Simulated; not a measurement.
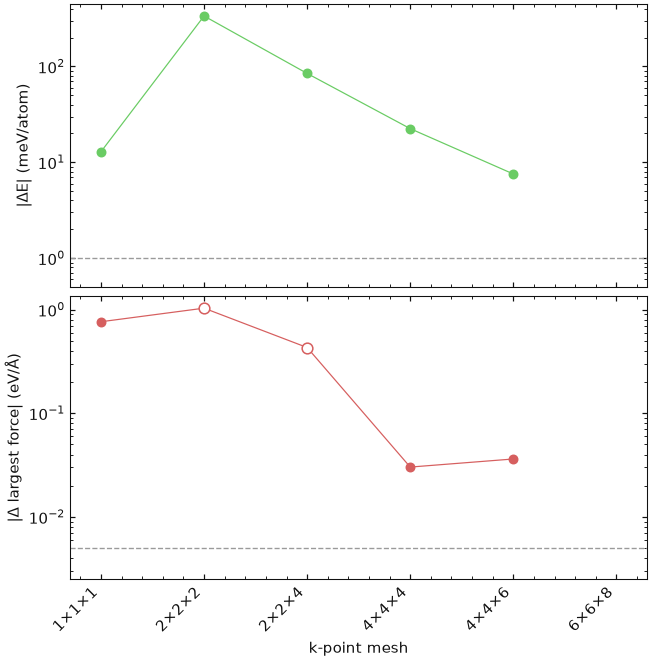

One cell, run at 6 values of the k-point mesh.
System: Fe3Co (P1, 4 atoms in the cell).
Method: DFT PBE, scalar-relativistic, plane waves, PAW; cutoff 420 eV, Gaussian smearing of 0.1 eV, collinear spins.
ΔE is the free energy less its value at the densest setting, 6×6×8.
Dashed lines or grey bands mark the tolerance: 1 meV/atom and 0.005 eV/Å.
On logarithmic panels, open markers lie below the reference value and filled ones above.
The atoms sit off their equilibrium sites.

> From which setting is the free energy converged to 1 meV/atom?

The free energy at the last setting but one, 4×4×6, is still more than 1 meV/atom from the densest setting's value, so the scan doesn't show it converged. It is off by 13 meV/atom at 1×1×1, 340 meV/atom at 2×2×2, 85 meV/atom at 2×2×4 and 7.6 meV/atom at 4×4×6 (always above it). The system is metallic at this level, and the Fermi surface makes the k-point sum converge slowly and unevenly.

> How does the largest force behave (tolerance 0.005 eV/Å)?

The largest force at the last setting but one, 4×4×6, is still more than 0.005 eV/Å from the densest setting's value, so the scan doesn't show it converged. It is off by 0.76 eV/Å at 1×1×1, 1 eV/Å at 2×2×2, 0.43 eV/Å at 2×2×4 and 0.036 eV/Å at 4×4×6 (on both sides of it).

Cost: 6 timed runs behind this (PBE single point; inputs of 4 atoms) took 4.2 s to 1.8 min of wall time each (median 30 s), on one thread of AMD EPYC 7R43 (Zen 3). Launch command: `dft run input.yaml --threads 1 --pin off --max-ram 2560MiB --backend cpu --events-out ev --progress --plain --runs-dir out`. The hosts were shared, so the times are rough. The program was a development build.
